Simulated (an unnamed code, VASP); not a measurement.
# Cross-check of NiI2 between VASP and the unnamed code

One calculation is typed for both programs; each brings its own data sets and cutoff. How far apart do they land?

Main program and level: unnamed code; plane waves, with VASP 6.6.1 beside it; single point at PBEsol, DFT+U and relaxation of the atoms at LDA, DFT+U.

### Step 1. Starting point

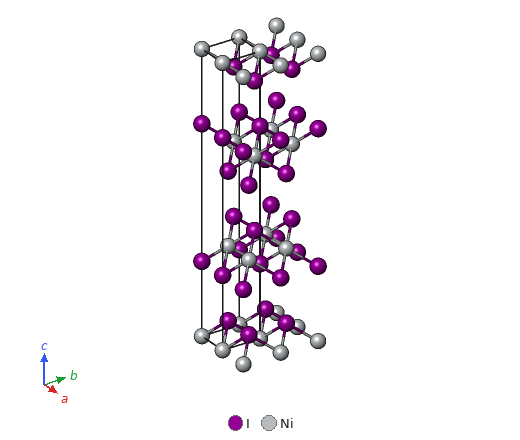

The starting structure, seen slightly off an axis (iodine purple, nickel light grey). 2×2×1 cells are drawn. This picture shows the conventional cell, with its axes. Bonds to atoms that aren't drawn are left out. Some periodic images of atoms are drawn too.

Coordinates:

```cif
data_structure
_symmetry_space_group_name_H-M 'R-3m:H'
_symmetry_Int_Tables_number 166
_cell_length_a 3.9280
_cell_length_b 3.9280
_cell_length_c 19.8085
_cell_angle_alpha 90.000
_cell_angle_beta 90.000
_cell_angle_gamma 120.000
_cell_volume 264.68
loop_
_atom_site_label
_atom_site_type_symbol
_atom_site_symmetry_multiplicity
_atom_site_Wyckoff_symbol
_atom_site_fract_x
_atom_site_fract_y
_atom_site_fract_z
_atom_site_occupancy
I1 I 6 c 0.00000 0.00000 0.73954 1
Ni1 Ni 3 a 0.00000 0.00000 0.00000 1
```

### Step 2. The unnamed code: single point, PBEsol, DFT+U

The unnamed code runs on its default PAW (the set named soft_2) files.

A single point gives forces, pressure and levels at one fixed geometry, so differences don't come from the geometry; what else differs is listed under the comparison.

Contents of input.yaml:

```yaml
crystal:
  lattice:
    - [1.9640000463, 1.1339159554, 6.602833]
    - [-1.9640000463, 1.1339159554, 6.602833]
    - [0.0, -2.2678319109, 6.602833]
  atoms:
    - { symbol: I, position: [0.73953845, 0.73953845, 0.73953845] }
    - { symbol: I, position: [0.26046155, 0.26046155, 0.26046155] }
    - { symbol: Ni, position: [0.0, 0.0, 0.0], spin: 1.0 }
hamiltonian:
  xc: pbesol
  pseudopotentials: { kind: paw }
  hubbard: { sites: [{ species: Ni, l: d, u_eff: 6.2 }] }
magnetization:
  spin_polarized: true
kpoints:
  mp_grid: { grid: [10, 10, 10] }
scf:
  occupations: { method: gaussian, width: 0.05 }
  n_extra_bands: 6
output:
  forces: true
  stress: true
  eigenvalues: true
  write_density: true
  write_potential: true
  elf: true
  volumetric_format: npy
```

On the command line:

```sh
$ dft run input.yaml --threads 2 --pin off --max-ram 4608MiB --backend cpu --events-out ev --progress --plain --runs-dir out
```

Numbers of over 12 decimals in the logs are rounded to 6 here.

The program printed:

```text
basis.fft_grid_basis auto: the FFT boxes are laid along the combinations [[1, -1, 0], [0, 1, 0], [0, -1, 1]] of the cell's own vectors, 3.928, 6.981 and 3.928 Å long. The dense box has 27×48×27 points. Along the cell's own vectors, as sized, it would have 48×48×48, 3.16 times as many. Of the 12 symmetry operations that the crystal satisfies within crystal.symmetry.tolerance (time reversal apart; of a slab, those that [...]
I: projections on atomic orbitals take those of the free atom [Kr] 4d10 5s2 5p5, of charge +0.00 (hamiltonian.pseudopotentials.projection_atoms); the dataset's partial waves leave at most 9.4e-6 of an orbital's norm unspanned inside its sphere
Ni: projections on atomic orbitals take those of the free atom [Ne] 3s2 3p6 3d8 4s2, of charge +0.00 (hamiltonian.pseudopotentials.projection_atoms); the dataset's partial waves leave at most 1.6e-6 of an orbital's norm unspanned inside its sphere
scf.n_extra_bands = 6 over 26 filled bands (N_el = 52.0): the run solves 32 bands
Engine: dft, aarch64-unknown-linux-gnu
Pseudopotentials: kind: paw
Pseudopotential: I, paw, valence charge 17, recommended cutoff 420 eV (normal), I.paw
Pseudopotential: Ni, paw, valence charge 18, recommended cutoff 420 eV (normal), Ni.paw
Functional definition: PBEsol
  exchange = pbesol_x
  correlation = pbesol_c
Crystal: 3 atoms, lattice volume = 88.227 Å³
Basis set: ecut = 420 eV, 1739 PW (Γ), FFT grids on a1−a2, a2, −a2+a3, exchange–correlation on 54×96×54 points (8 copies of the dense FFT grid, shifted against one another)
Bands: 32, of which v1, the nominal top of the filled ones, is band 26 counted from 1 (25 counted from 0)
Symmetry: 12 space group operations
Space group: R-3m (ITA 166), of the structure as read, at distance tolerance 4.5e-5 Å
Magnetic group: BNS 166.97 (UNI 1327), of the structure as read, at distance tolerance 4.5e-5 Å
k-points: 116 of 1000
Non-local potential: I, projectors of the file, l = 0: 2, l = 1: 2, l = 2: 2, l = 3: 2
Non-local potential: Ni, projectors of the file, l = 0: 3, l = 1: 2, l = 2: 3, l = 3: 1
PAW form: soft (Blöchl's): semilocal exchange-correlation on the pseudo side does not see the compensation charge
PAW frozen core: I, regenerated for the run's functional, and the local potential with it (the file was generated under x = pbe(κ = 0.804, μ = 0.219515), c = pbe(β = 0.066725))
PAW frozen core: Ni, regenerated for the run's functional, and the local potential with it (the file was generated under x = pbe(κ = 0.804, μ = 0.219515), c = pbe(β = 0.066725))
PAW one-centre angular grid: I, 590 points (default); XC on 64 Gauss nodes
PAW one-centre angular grid: Ni, 590 points (default); XC on 64 Gauss nodes
Initial density: superposition of atomic densities (chi_scale 0.1, normalization cell, long waves kept (reshape's long-wave potential 0.09 eV rms))
Starting moments: Σ|m| = 1 μB on 1 of 3 sites
Initial wavefunctions: pseudopotential atomic-orbital guess
Functional: x = pbesol(κ = 0.804, μ = 0.123457), c = pbesol(β = 0.046)
SCF iter   1: F=—  HF=-20674.938869 eV  |F-HF|=—  |Δ(HF+E_count)|=         —  Δρ=1.53e-1 (↑6.48e-2 ↓1.53e-1)  dr2=4.51e1  dr2_m=1.62e0  M=0.232 μB ∫|m|=0.246 μB  β_m=0.30  ethr=3.10e-3  ⟨swp⟩=7.6  Hψ=32804  notcnv=0
preconditioner: auto → Kerker (q_TF=auto, 2.498 Å⁻¹)  [metal: Δε(μ)=0.005 eV  Ē_g=11.460 eV  σ=0.050 eV  W_gap=0.06  n_scr=28 (ndim 8)  ℏωp=19.4 eV  f_vac=0.138  D(μ)=4.52/eV (n_scr^D=36)]
spin=Collinear: Kerker preconditioning applied to the charge; magnetization (m = ρ↑ − ρ↓) channel mixes plain (no charge-response kernel on spin).
SCF iter   2: F=—  HF=-20668.738823 eV  |F-HF|=—  |Δ(HF+E_count)|=    6.20e0  Δρ=3.99e-2 (↑2.10e-2 ↓3.99e-2)  dr2=7.47e0  dr2_m=2.72e-1  M=0.653 μB ∫|m|=0.677 μB  β_m=0.30  ethr=3.10e-3  ⟨swp⟩=3.4  Hψ=19521  notcnv=0  defer=305
SCF iter   3: F=—  HF=-20667.569317 eV  |F-HF|=—  |Δ(HF+E_count)|=    1.17e0  Δρ=1.95e-2 (↑1.59e-2 ↓1.95e-2)  dr2=2.41e0  dr2_m=3.10e-2  M=0.957 μB ∫|m|=0.976 μB  β_m=0.30  ethr=3.10e-3  ⟨swp⟩=2.7  Hψ=10572  notcnv=0  defer=329
SCF iter   4: F=—  HF=-20667.061799 eV  |F-HF|=—  |Δ(HF+E_count)|=   5.08e-1  Δρ=2.44e-2 (↑1.44e-2 ↓2.44e-2)  dr2=2.39e-1  dr2_m=2.86e-1  M=1.476 μB ∫|m|=1.489 μB  β_m=1.00  ethr=3.10e-3  ⟨swp⟩=3.2  Hψ=17886  notcnv=0  defer=331
SCF iter   5: F=—  HF=-20667.355424 eV  |F-HF|=—  |Δ(HF+E_count)|=   2.94e-1  Δρ=3.83e-2 (↑7.27e-3 ↓3.83e-2)  dr2=9.89e-1  dr2_m=3.58e-1  M=1.995 μB ∫|m|=2.018 μB  β_m=1.00  ethr=4.60e-4  ⟨swp⟩=2.3  Hψ=13316  notcnv=0  defer=331
SCF iter   6: F=—  HF=-20668.838998 eV  |F-HF|=—  |Δ(HF+E_count)|=    1.48e0  Δρ=1.11e-1 (↑2.41e-2 ↓1.11e-1)  dr2=1.52e1  dr2_m=1.64e0  M=1.214 μB ∫|m|=1.263 μB  β_m=0.30  ethr=4.60e-4  ⟨swp⟩=5.1  Hψ=19181  notcnv=0  defer=360
SCF iter   7: F=—  HF=-20667.467443 eV  |F-HF|=—  |Δ(HF+E_count)|=    1.37e0  Δρ=3.15e-2 (↑5.30e-3 ↓3.15e-2)  dr2=8.83e-1  dr2_m=2.32e-1  M=2.000 μB ∫|m|=2.033 μB  β_m=1.00  ethr=4.60e-4  ⟨swp⟩=4.9  Hψ=18797  notcnv=0  defer=315
SCF iter   8: F=—  HF=-20667.535138 eV  |F-HF|=—  |Δ(HF+E_count)|=   6.77e-2  Δρ=3.49e-3 (↑3.49e-3 ↓1.34e-3)  dr2=3.40e-2  dr2_m=1.32e-3  M=2.000 μB ∫|m|=2.036 μB  β_m=0.30  ethr=4.60e-4  ⟨swp⟩=3.1  Hψ=13321  notcnv=0  defer=356
SCF iter   9: F=—  HF=-20667.776095 eV  |F-HF|=—  |Δ(HF+E_count)|=   2.41e-1  Δρ=2.77e-3 (↑1.41e-3 ↓2.77e-3)  dr2=1.47e-2  dr2_m=1.52e-3  M=2.000 μB ∫|m|=2.040 μB  β_m=1.00  ethr=6.53e-5  ⟨swp⟩=2.0  Hψ=14245  notcnv=0  defer=356
SCF iter  10: F=—  HF=-20667.910374 eV  |F-HF|=—  |Δ(HF+E_count)|=   1.34e-1  Δρ=9.92e-3 (↑1.84e-3 ↓9.92e-3)  dr2=1.10e-1  dr2_m=1.38e-2  M=2.000 μB ∫|m|=2.045 μB  β_m=1.00  ethr=2.82e-5  ⟨swp⟩=2.0  Hψ=15556  notcnv=0  defer=355
[...]
spin-set hold released at iteration 18 (site moments' squared step at or under half its running peak, from the soft ceiling on): the magnetisation degrees of freedom join the quasi-Newton model from the next iteration; the mixer history was flushed
[...]
SCF iter  22: F=—  HF=-20668.149696 eV  |F-HF|=—  |Δ(HF+E_count)|=   1.95e-5  Δρ=2.11e-4 (↑4.02e-5 ↓2.11e-4)  dr2=3.31e-5  dr2_m=9.41e-6  M=2.000 μB ∫|m|=2.047 μB  β_m=0.85  ethr=3.15e-7  ⟨swp⟩=2.0  Hψ=9947  notcnv=0  defer=364
SCF iter  23: F=—  HF=-20668.149701 eV  |F-HF|=—  |Δ(HF+E_count)|=   5.34e-6  Δρ=1.16e-4 (↑3.91e-5 ↓1.16e-4)  dr2=1.60e-5  dr2_m=1.46e-6  M=2.000 μB ∫|m|=2.047 μB  β_m=0.93  ethr=6.36e-8  ⟨swp⟩=1.5  Hψ=7738  notcnv=0  defer=364
SCF iter  24: F=—  HF=-20668.149700 eV  |F-HF|=—  |Δ(HF+E_count)|=   1.43e-6  Δρ=4.00e-5 (↑1.24e-5 ↓4.00e-5)  dr2=3.66e-6  dr2_m=1.90e-7  M=2.000 μB ∫|m|=2.047 μB  β_m=0.96  ethr=3.07e-8  ⟨swp⟩=2.2  Hψ=12652  notcnv=0  defer=364
SCF iter  25: F=—  HF=-20668.149700 eV  |F-HF|=—  |Δ(HF+E_count)|=   7.63e-8  Δρ=6.80e-6 (↑5.95e-6 ↓6.80e-6)  dr2=3.06e-7  dr2_m=1.54e-9  M=2.000 μB ∫|m|=2.047 μB  β_m=0.91  ethr=7.04e-9  ⟨swp⟩=2.0  Hψ=8095  notcnv=0  defer=364
iter 26 met the thresholds in force, and the SCF goes on: an eigenvalue changes by 0.07 meV, over its tolerance of 0.06 meV (output.eigenvalues, Limitations)
SCF iter  26: F=-20668.149700 eV  HF=-20668.149700 eV  |F-HF|=1.65e-8  |Δ(HF+E_count)|=   2.90e-8  Δρ=1.62e-6 (↑1.62e-6 ↓1.50e-6)  dr2=2.10e-8  dr2_m=1.57e-10  M=2.000 μB ∫|m|=2.047 μB  β_m=0.95  ethr=1.92e-10  ⟨swp⟩=15.0  Hψ=55986  notcnv=0
iter 27 met the thresholds in force, and the SCF goes on: an eigenvalue changes by 0.11 meV, over its tolerance of 0.06 meV (output.eigenvalues, Limitations)
SCF iter  27: F=-20668.149700 eV  HF=-20668.149700 eV  |F-HF|=5.30e-9  |Δ(HF+E_count)|=   1.96e-8  Δρ=1.74e-6 (↑7.19e-7 ↓1.74e-6)  dr2=3.91e-9  dr2_m=7.08e-10  M=2.000 μB ∫|m|=2.047 μB  β_m=1.00  ethr=4.03e-11  ⟨swp⟩=5.9  Hψ=42136  notcnv=0
Mixer restart at iter 27: flushing history
SCF iter  28: F=-20668.149700 eV  HF=-20668.149700 eV  |F-HF|=2.89e-8  |Δ(HF+E_count)|=   1.16e-8  Δρ=4.02e-6 (↑1.68e-6 ↓4.02e-6)  dr2=3.02e-8  dr2_m=1.19e-9  M=2.000 μB ∫|m|=2.047 μB  ethr=7.52e-12  ⟨swp⟩=5.9  Hψ=43627  notcnv=0
SCF 1 converged in 28 iterations: F = -20668.149700 eV  dr2 = 3.02e-8
  greatest PAW one-centre occupation: 1.002 electrons in one spin orbital (limit 2), on the Ni atom at site 2 (counted from 0), in its partial waves of l = 1
SCF converged after 28 iterations
an eigenvalue changed by more than its tolerance at an iteration that met the thresholds in force, so the SCF went on 2 times, its first undamped step at iteration 27: the last check found none over its tolerance
Magnetization: 2.0000 μB (27.0000 up, 25.0000 down)
Absolute magnetization: 2.0471 μB (∫|ρ↑−ρ↓|, with the PAW one-centre terms)
Spin contamination: 0.0039 ħ² per cell (⟨S²⟩ above its minimum at these occupations)
Per-site moments (μB) at R_I (Å): [(0.165803, 1.108904), (0.165803, 1.108904), (1.438451, 1.108904)]
Free energy (F): -20668.149700 eV
Harris-Foulkes:  -20668.149700 eV  (|F-HF|=2.89e-8)
Internal energy: -20668.149700 eV  (E = F + TS)
E sigma→0 (E₀):  -20668.149700 eV
Fermi energy:    8.192916 eV
--- Per-component energies (eV) ---
  E_band       = -1201.516123
  E_kinetic    = 658.137565
  E_local      = -9851.314988  (includes V_loc(G=0)·N_el)
  E_nonlocal   = 465.931425
  E_hartree    = 4638.032308
  E_xc         = -336.838543
  E_vxc        = -363.577510  (∫ρ·V_xc dr)
  E_hubbard    = 1.449894  (on-site DFT+U / exact-exchange correction)
  E_vhub       = -23.614959  (the Hubbard potential's part of the band-sum identity)
  E_paw        = -11071.838500  (= ΣΔE_a)
  E_vpaw       = -1363.127047  (= ΣTr[D̂ρ^β])
  E_aug_tail   = 0.000547  (compensation charges beyond the density's cutoff)
  E_ewald      = -5172.730983
  E_core_change = 1.021573  (= ΣΔE_core)
  E_smearing   = -0.000000  (= −TS)
  E_closure    = -0.000000  (closes the sum)
  Σ components = -20668.149700   (vs F -20668.149700, Δ=0.00e0)
--- Forces (eV/Å), atoms counted from 1 ---
  atom   1  I      0.00000000    -0.00000000     0.63418126
  atom   2  I      0.00000000     0.00000000    -0.63418126
  atom   3  Ni    -0.00000000     0.00000000    -0.00000000
  max |Σ_I F_I| component: 1.68e-29 eV/Å
--- Stress (GPa, compression-positive) ---
        1.203617       0.000000       0.000000
        0.000000       1.203617      -0.000000
        0.000000      -0.000000       3.345526
  P = ⅓ Tr σ = 1.9176 GPa (19.176 kbar)
--- Band table (eV; the first three rows and the last of 232) ---
  k-point 0 ↑: bands = [... 22 lower, 7.1240, 7.1240, 7.3003, 7.4384, 7.4384, 11.5339, 12.0357, 13.8570, ... 2 higher]
  k-point 1 ↑: bands = [... 22 lower, 6.4361, 6.8576, 7.0510, 7.3035, 7.4869, 12.0574, 12.5201, 13.4576, ... 2 higher]
  k-point 2 ↑: bands = [... 22 lower, 5.2739, 6.1618, 6.3659, 7.2395, 7.4499, 12.0513, 13.1489, 14.3282, ... 2 higher]
  k-point 115 ↓: bands = [... 22 lower, 5.9438, 7.2239, 7.2239, 9.5062, 9.5062, 12.3511, 12.7921, 14.1626, ... 2 higher]
Occupation matrices written to <dir>
```

It took 1.9 min on 2 threads of Arm Neoverse N1, shared host; peak memory 0.87 GiB; 3.8 min of CPU time.

The run ends at a pressure of 1.92 GPa, with forces up to 0.63 eV/Å.

(Continued in part 2 of 2.)

[Lines on the potential files, build, host, timing and source positions are cut from VASP's logs without a mark.]

[Logs are printed without paths, hosts, clocks, repeated set-up lines and the standing remarks that a program may print on its own settings, such as how far it seeks lower states.]

[Hosts, paths, dates, database ids (printed as entryN), source tags and the programs' standing remarks are cut or masked in the printed files.]
